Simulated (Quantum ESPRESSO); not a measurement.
**Relaxation of cell and atoms of BeC (part 1 of 2)**

- system: BeC (R-3m, 2 atoms in the cell)
- method: Kohn-Sham DFT of a periodic cell, PBE with D3, GBRV 1.5 LDA, no spin polarisation (Quantum ESPRESSO 7.5)

The structure was made by swapping elements on the sites of another compound; it need not be a known phase.

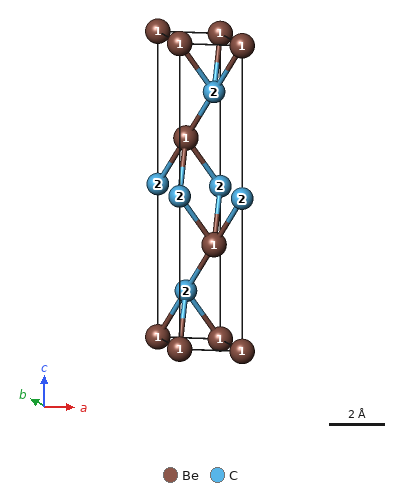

The structure (ball-and-stick view of the cell 3 times as large as that of the calculation, set on its symmetry axes, seen slightly off an axis; atoms are numbered from 1 in the order of the input). An atom can appear more than once, as a periodic image.

Input file
```
&CONTROL
  calculation = 'vc-relax'
  prefix = 'pwscf'
  outdir = './tmp'
  pseudo_dir = './pseudo'
  tprnfor = .true.
  tstress = .true.
  disk_io = 'low'
  nstep = 40
  forc_conv_thr = 0.0004
  etot_conv_thr = 1d-05
/
&SYSTEM
  ibrav = 0
  nat = 2
  ntyp = 2
  ecutwfc = 45
  ecutrho = 360
  nbnd = 9
  input_dft = 'pbe'
  occupations = 'smearing'
  smearing = 'gaussian'
  degauss = 0.00734986
  vdw_corr = 'grimme-d3'
  dftd3_version = 3
/
&ELECTRONS
  conv_thr = 4d-10
  electron_maxstep = 120
  mixing_beta = 0.5
/
&IONS
  ion_dynamics = 'bfgs'
/
&CELL
  cell_dynamics = 'bfgs'
  press = 0
  press_conv_thr = 0.3
/
ATOMIC_SPECIES
Be     9.0122 be_lda_v1.4.uspp.F.UPF
C     12.0110 c_lda_v1.2.uspp.F.UPF
CELL_PARAMETERS angstrom
   1.1700339400    0.6755194100    3.8403490800
  -1.1700339400    0.6755194100    3.8403490800
   0.0000000000   -1.3510388300    3.8403490800
ATOMIC_POSITIONS crystal
Be     0.0000000000    0.0000000000    0.0000000000
C      0.5000000000    0.5000000000    0.5000000000
K_POINTS automatic
13 13 13 0 0 0
```

Hardware: 1 thread of AMD EPYC (Zen 3), 16 GiB of memory available, shared host.

Launched with:
```bash
OMP_NUM_THREADS=1 pw.x -in pw.in > pw.out
```

Output
```
This program is part of the open-source Quantum ESPRESSO suite
     for quantum simulation of materials; please cite
         "P. Giannozzi et al., J. Phys.:Condens. Matter 21 395502 (2009);
         "P. Giannozzi et al., J. Phys.:Condens. Matter 29 465901 (2017);
         "P. Giannozzi et al., J. Chem. Phys. 152 154105 (2020);
          URL
     in publications or presentations arising from this work. More details at

     IMPORTANT: XC functional enforced from input :
     Exchange-correlation= PBE
                           (   1   4   3   4   0   0   0)
     Any further DFT definition will be discarded
     Please, verify this is what you really want

     Message from routine setup:
     using ibrav=0 with symmetry is DISCOURAGED, use correct ibrav instead

     G-vector sticks info
     --------------------
     sticks:   dense  smooth     PW     G-vecs:    dense   smooth      PW
     Sum         937     475    171                14227     4999    1141

     Using Slab Decomposition

     bravais-lattice index     =            0
     lattice parameter (alat)  =       7.6932  a.u.
     unit-cell volume          =     122.9008 (a.u.)^3
     number of atoms/cell      =            2
     number of atomic types    =            2
     number of electrons       =         8.00
     number of Kohn-Sham states=            9
     kinetic-energy cutoff     =      45.0000  Ry
     charge density cutoff     =     360.0000  Ry
     scf convergence threshold =      4.0E-10
     mixing beta               =       0.5000
     number of iterations used =            8  plain     mixing
     energy convergence thresh.=      1.0E-05
     force convergence thresh. =      4.0E-04
     press convergence thresh. =      3.0E-01
     Exchange-correlation= PBE
                           (   1   4   3   4   0   0   0)
     nstep                     =           40

     celldm(1)=   7.693202  celldm(2)=   0.000000  celldm(3)=   0.000000
     celldm(4)=   0.000000  celldm(5)=   0.000000  celldm(6)=   0.000000

     crystal axes: (cart. coord. in units of alat)
               a(1) = (   0.287402   0.165932   0.943327 )
               a(2) = (  -0.287402   0.165932   0.943327 )
               a(3) = (   0.000000  -0.331864   0.943327 )

     reciprocal axes: (cart. coord. in units 2 pi/alat)
               b(1) = (  1.739722  1.004429  0.353359 )
               b(2) = ( -1.739722  1.004429  0.353359 )
               b(3) = (  0.000000 -2.008858  0.353359 )

     PseudoPot. # 1 for Be read from file:
     be_lda_v1.4.uspp.F.UPF
     Pseudo is Ultrasoft, Zval =  4.0
     Generated by new atomic code, or converted to UPF format
     Using radial grid of  769 points,  6 beta functions with:
                l(1) =   0
                l(2) =   0
                l(3) =   0
                l(4) =   1
                l(5) =   1
                l(6) =   2
     Q(r) pseudized with 10 coefficients,  rinner =    1.000   1.000   1.000
                                                       1.000   1.000

     PseudoPot. # 2 for C  read from file:
     c_lda_v1.2.uspp.F.UPF
     Pseudo is Ultrasoft + core correction, Zval =  4.0
     Generated by new atomic code, or converted to UPF format
     Using radial grid of  721 points,  4 beta functions with:
                l(1) =   0
                l(2) =   0
                l(3) =   1
                l(4) =   1
     Q(r) pseudized with  8 coefficients,  rinner =    1.100   1.100   1.100

     atomic species   valence    mass     pseudopotential
     Be                4.00     9.01220     Be( 1.00)
     C                 4.00    12.01100     C ( 1.00)

     12 Sym. Ops., with inversion, found

   Cartesian axes

     site n.     atom                  positions (alat units)
         1        Be     tau(   1) = (   0.0000000   0.0000000   0.0000000  )
         2        C      tau(   2) = (   0.0000000  -0.0000000   1.4149911  )

     --------------------------------------------
     DFT-D3 Dispersion Correction (3-body terms):
     --------------------------------------------
       Reference C6 values for interpolation:

         atom   Coordination number   C6
         Be         0.000           514.97
         Be         0.981           271.69
         Be         1.970           110.27
         C          0.000            98.23
         C          0.987            86.49
         C          1.998            58.72
         C          2.999            51.56
         C          3.984            36.41

       Values used:

         atom   Coordination number  R0_AB[au]  C6      C8
         Be         6.706            2.927    110.27   4913.22
         C          2.661            2.750     53.04   1533.90

         Molecular C6 ( Ry / a.u.^6 ) =       312.29

     number of k points=   231  Gaussian smearing, width (Ry)=  0.0073

     Number of k-points >= 100: set verbosity='high' to print them.

     Dense  grid:    14227 G-vectors     FFT dimensions: (  48,  48,  48)

     Smooth grid:     4999 G-vectors     FFT dimensions: (  36,  36,  36)

     Initial potential from superposition of free atoms

     starting charge       7.9998, renormalised to       8.0000
     Starting wfcs are    9 randomized atomic wfcs

     Self-consistent Calculation

     iteration #  1     ecut=    45.00 Ry     beta= 0.50
     Davidson diagonalization with overlap
     ethr =  1.00E-02,  avg # of iterations =  2.0

     Threshold (ethr) on eigenvalues was too large:
     Diagonalizing with lowered threshold

     Davidson diagonalization with overlap
     ethr =  9.53E-05,  avg # of iterations =  2.0

     total energy              =     -39.48348494 Ry
     estimated scf accuracy    <       0.00760951 Ry

     iteration #  2     ecut=    45.00 Ry     beta= 0.50
     Davidson diagonalization with overlap
     ethr =  9.51E-05,  avg # of iterations =  1.0

     total energy              =     -39.48377827 Ry
     estimated scf accuracy    <       0.00157663 Ry

     iteration #  3     ecut=    45.00 Ry     beta= 0.50
     Davidson diagonalization with overlap
     ethr =  1.97E-05,  avg # of iterations =  1.0

     total energy              =     -39.48394491 Ry
     estimated scf accuracy    <       0.00050949 Ry

     iteration #  4     ecut=    45.00 Ry     beta= 0.50
     Davidson diagonalization with overlap
     ethr =  6.37E-06,  avg # of iterations =  1.0

     total energy              =     -39.48400023 Ry
     estimated scf accuracy    <       0.00000483 Ry

     iteration #  5     ecut=    45.00 Ry     beta= 0.50
     Davidson diagonalization with overlap
     ethr =  6.03E-08,  avg # of iterations =  2.3

     total energy              =     -39.48400124 Ry
     estimated scf accuracy    <       0.00000009 Ry

     iteration #  6     ecut=    45.00 Ry     beta= 0.50
     Davidson diagonalization with overlap
     ethr =  1.11E-09,  avg # of iterations =  2.6

     total energy              =     -39.48400128 Ry
     estimated scf accuracy    <          2.9E-09 Ry

     iteration #  7     ecut=    45.00 Ry     beta= 0.50
     Davidson diagonalization with overlap
     ethr =  3.64E-11,  avg # of iterations =  2.6

     End of self-consistent calculation

     Number of k-points >= 100: set verbosity='high' to print the bands.

     the Fermi energy is     7.3255 ev

!    total energy              =     -39.48400128 Ry
     estimated scf accuracy    <          1.1E-10 Ry
     smearing contrib. (-TS)   =      -0.00019834 Ry
     internal energy E=F+TS    =     -39.48380294 Ry

     The total energy is F=E-TS. E is the sum of the following terms:
     one-electron contribution =     -13.06630763 Ry
     hartree contribution      =       5.30245748 Ry
     xc contribution           =      -8.28047857 Ry
     ewald contribution        =     -23.42141618 Ry
     DFT-D3 Dispersion         =      -0.01805805 Ry

     convergence has been achieved in   7 iterations

     Forces acting on atoms (cartesian axes, Ry/au):

     atom    1 type  1   force =     0.00000000    0.00000000    0.00000000
     atom    2 type  2   force =    -0.00000000   -0.00000000   -0.00000000

     Total force =     0.000000     Total SCF correction =     0.000000

     Computing stress (Cartesian axis) and pressure

          total   stress  (Ry/bohr**3)                   (kbar)     P=     -281.33
  -0.00108071  -0.00000000   0.00000000         -158.98       -0.00        0.00
   0.00000000  -0.00108071  -0.00000000            0.00     -158.98       -0.00
   0.00000000  -0.00000000  -0.00357586            0.00       -0.00     -526.03

     BFGS Geometry Optimization
     Energy error            =      4.8E-02 Ry
     Gradient error          =      4.0E-31 Ry/Bohr
     Cell gradient error     =      5.3E+02 kbar

     number of scf cycles    =   1
     number of bfgs steps    =   0

     enthalpy           new  =     -39.4840012823 Ry

     new trust radius        =       0.1982109315 bohr
     new conv_thr            =       0.0000000004 Ry

     new unit-cell volume =    105.94831 a.u.^3 (    15.69992 Ang^3 )
     density =      2.22357 g/cm^3

CELL_PARAMETERS (angstrom)
   1.138422279   0.657268409   3.497035577
  -1.138422279   0.657268409   3.497035577
   0.000000000  -1.314536828   3.497035577

ATOMIC_POSITIONS (crystal)
Be               0.0000000000       -0.0000000000       -0.0000000000
C                0.5000000000        0.5000000000        0.5000000000

     NEW-OLD atomic charge density approx. for the potential
     New effective cutoffs (rho, wfc):  431.32   54.22

     Self-consistent Calculation

     iteration #  1     ecut=    45.00 Ry     beta= 0.50
     Davidson diagonalization with overlap
     ethr =  1.00E-06,  avg # of iterations =  5.6

     total energy              =     -39.53005957 Ry
     estimated scf accuracy    <       0.00228229 Ry

     iteration #  2     ecut=    45.00 Ry     beta= 0.50
     Davidson diagonalization with overlap
     ethr =  2.85E-05,  avg # of iterations =  1.2

     total energy              =     -39.53051108 Ry
     estimated scf accuracy    <       0.00078213 Ry

     iteration #  3     ecut=    45.00 Ry     beta= 0.50
     Davidson diagonalization with overlap
     ethr =  9.78E-06,  avg # of iterations =  1.0

     total energy              =     -39.53065218 Ry
     estimated scf accuracy    <       0.00006267 Ry

[... 66 further cycles ...]
     iteration #  4     ecut=    45.00 Ry     beta= 0.50
     Davidson diagonalization with overlap
     ethr =  1.00E-13,  avg # of iterations =  1.4

     End of self-consistent calculation

     Number of k-points >= 100: set verbosity='high' to print the bands.

     the Fermi energy is    10.4706 ev

!    total energy              =     -39.62902267 Ry
     estimated scf accuracy    <          3.2E-13 Ry
     smearing contrib. (-TS)   =      -0.00014077 Ry
     internal energy E=F+TS    =     -39.62888190 Ry

     The total energy is F=E-TS. E is the sum of the following terms:
     one-electron contribution =      -9.96006312 Ry
     hartree contribution      =       4.88805409 Ry
     xc contribution           =      -8.66326562 Ry
     ewald contribution        =     -25.87270217 Ry
     DFT-D3 Dispersion         =      -0.02090509 Ry

     convergence has been achieved in   4 iterations

     Forces acting on atoms (cartesian axes, Ry/au):

     atom    1 type  1   force =     0.00000000    0.00000000    0.00000000
     atom    2 type  2   force =     0.00000000    0.00000000    0.00000000

     Total force =     0.000000     Total SCF correction =     0.000000

     Computing stress (Cartesian axis) and pressure

          total   stress  (Ry/bohr**3)                   (kbar)     P=        0.02
   0.00000012   0.00000000  -0.00000000            0.02        0.00       -0.00
   0.00000000   0.00000012   0.00000000            0.00        0.02        0.00
  -0.00000000   0.00000000   0.00000011           -0.00        0.00        0.02

     Energy error            =      1.3E-07 Ry
     Gradient error          =      0.0E+00 Ry/Bohr
     Cell gradient error     =      1.8E-02 kbar

     bfgs converged in  12 scf cycles and  10 bfgs steps
     (criteria: energy <  1.0E-05 Ry, force <  4.0E-04 Ry/Bohr, cell <  3.0E-01 kbar)

     End of BFGS Geometry Optimization

     Final enthalpy           =     -39.6290226739 Ry
```

Run time: the PBE+D3 cell relaxation behind this (2 atoms in its input) needed 5.6 min on one thread of AMD EPYC 7R43 (Zen 3). The machine was shared with other jobs.
